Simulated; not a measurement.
# Pb(110): what the surface adds to the bands

A film of Pb (space group Fm3̄m) with (110) faces, 8 atomic planes thick (a = 4.950 Å and b = 3.500 Å in the plane). The left map weighs each state by its share in the outer layers of one face and the vacuum above them, the right one by its share in a slice in the middle. Taken from a PBEsol calculation by the program (a plane-wave cutoff of 420 eV and 8 × 10 × 1 k-points). Zero is the Fermi level.

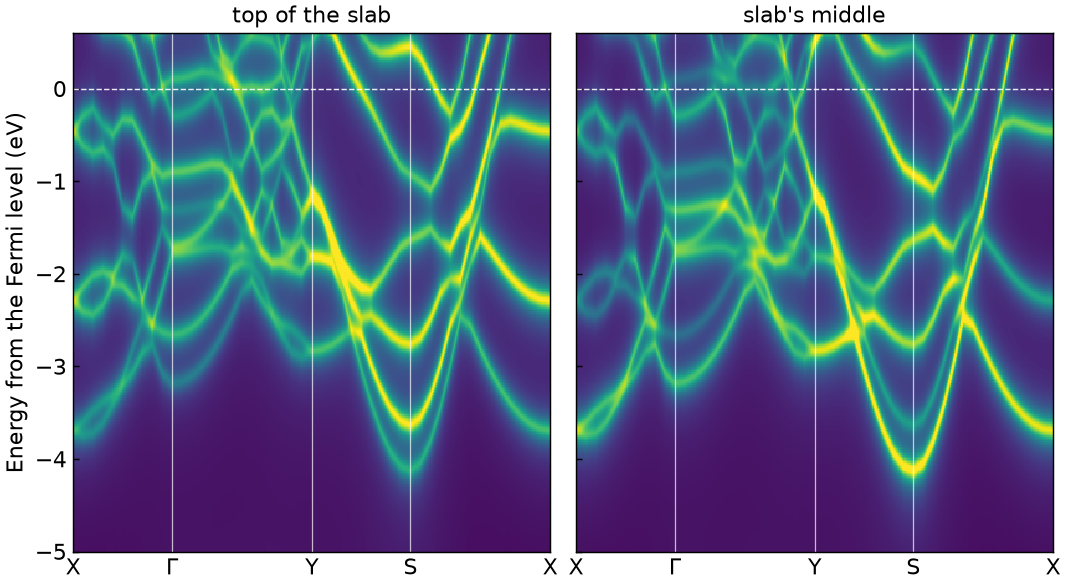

Some levels at the labelled points lean to the surface, such as the one at −0.90 eV at Γ with 76 % in the outer regions and 21 % in the middle one.

| point | energy (eV) | weight in the two outer regions (%) | weight in the middle region (%) |
| --- | --- | --- | --- |
| Γ | −0.90 | 76 | 21 |
| Γ | −2.66 | 65 | 14 |
| Y | −1.16 | 67 | 18 |
| X | −2.29 | 66 | 19 |
| Y | −1.81 | 66 | 22 |

In a film of 8 planes a surface state's tails reach the middle, and a standing wave with a node there has little weight in it, so the two are hard to tell apart. For comparison, half of all levels shown have more than 56 % of their weight in the outer regions and more than 37 % in the middle one.

Bulk bands come out as bundles of lines, one for each standing wave across the film, where a thick crystal would show a filled area. For this picture levels are drawn 180 meV wide (full width at half height), and joined by number between the computed points, so a crossing can look like a narrow gap; bright means much weight. Each panel has its own colour scale. Spin–orbit coupling is left out. It splits the 6p states of Pb by over 1 eV, so the real states there look different.

Run time: 46 s on 4 threads of Arm Neoverse V1, shared host (SCF, states at listed k-points, fields at the nuclei and DOS, PBEsol, Pb, 8 atoms, k-mesh 8×10×1, cutoff 420 eV).
